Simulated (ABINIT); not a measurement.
# The band structure of HfO₂

HfO₂ in the tetragonal space group P4₂/nmc, with a = 3.558 Å and c = 5.172 Å. The bands below were computed with LDA in ABINIT (a plane-wave cutoff of 980 eV). Dots are the computed points. Zero is the top of the valence band.

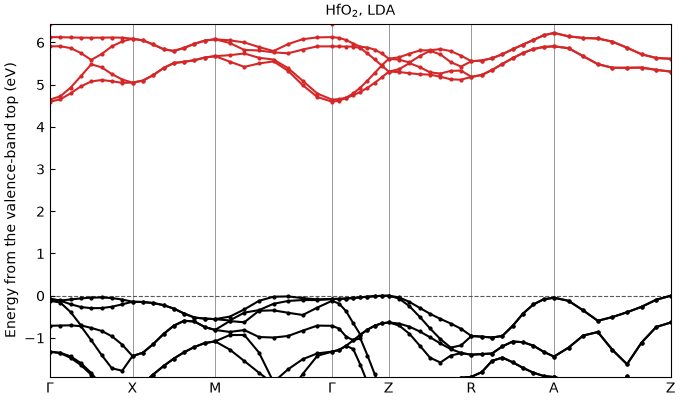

On the lines shown, the highest filled state is at Z, the lowest empty one at Γ. The gap between them is 4.60 eV and indirect; the smallest vertical gap is 4.67 eV, at Γ. LDA as a rule gives too small a gap, so the measured one is probably larger. The run leaves out spin–orbit coupling, which for Hf splits and shifts bands noticeably. Pure HfO₂ takes this form only at high temperature.

| point | highest filled (eV) | lowest empty (eV) | difference (eV) |
| --- | --- | --- | --- |
| Γ | −0.08 | 4.60 | 4.67 |
| X | −0.14 | 5.05 | 5.19 |
| M | −0.56 | 5.67 | 6.23 |
| Z | 0.00 | 5.31 | 5.31 |
| R | −0.95 | 5.18 | 6.14 |
| A | −0.05 | 5.91 | 5.96 |

Measured cost of this study's runs, whether or not they are used above (ABINIT, LDA, HfO2, 6 atoms, cutoff 36 Ha), all on 8 MPI ranks of Arm Neoverse V2, shared host:

| run | k-mesh | wall time |
| --- | --- | --- |
| SCF | 6×6×4 | 24 s |
| bands | – | 34 s |

Each time is that of one step. Some steps read the files of earlier runs, which need not all be listed here.
